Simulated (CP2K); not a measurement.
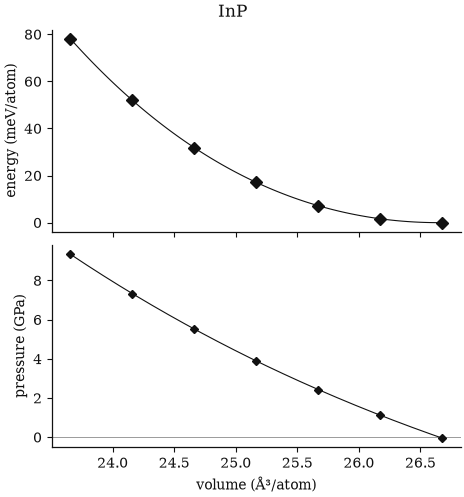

The plot gives the computed energy and pressure against volume for InP, space group F-43m (No. 216).

Starting cell:
```
CELL_PARAMETERS angstrom
4.14435 0.00000 0.00000
2.07218 3.58911 0.00000
2.07218 1.19637 3.38385
ATOMIC_POSITIONS crystal
In 0.00000 0.00000 0.00000
P 0.75000 0.75000 0.75000
```

Calculation (CP2K 2026.2): DFT in Gaussian orbitals with a plane-wave density, no spin polarisation; energies at scaled volumes of the given cell, shape and fractions fixed, counted from the fit's minimum, third-order Birch-Murnaghan fit. Level: PBE.

| setting | value |
| --- | --- |
| k mesh | 8×8×8 |
| occupations | Fermi–Dirac |
| smearing width | 0.05 eV |
| potentials | GTH PBE with UZH TZVP basis |
| density cutoff | 6123 eV |
| program settings | ngrids 4, basis sets In TZVP-MOLOPT-PBE-GTH-q13, basis sets P TZVP-MOLOPT-PBE-GTH-q5, cutoff ry 450 Ry, rel cutoff ry 60 Ry |

Give the fitted equation-of-state parameters.

Answer. A third-order Birch–Murnaghan fit gives V0 = 26.65 Å³/atom, B0 = 59.6 GPa and B′ = 4.6.

What does the pressure do across the range?

Answer. It falls from 9.34 GPa at volume 23.66 Å³/atom to −0.05 GPa at 26.68 Å³/atom.

Note: the fit and the printed pressures don't fully agree, or the minimum lies near the end of the range.

The PBE equation of state behind this (2 atoms in its input) took 6.2 min of wall time on one thread of Arm Neoverse V1. The host was shared with other jobs.
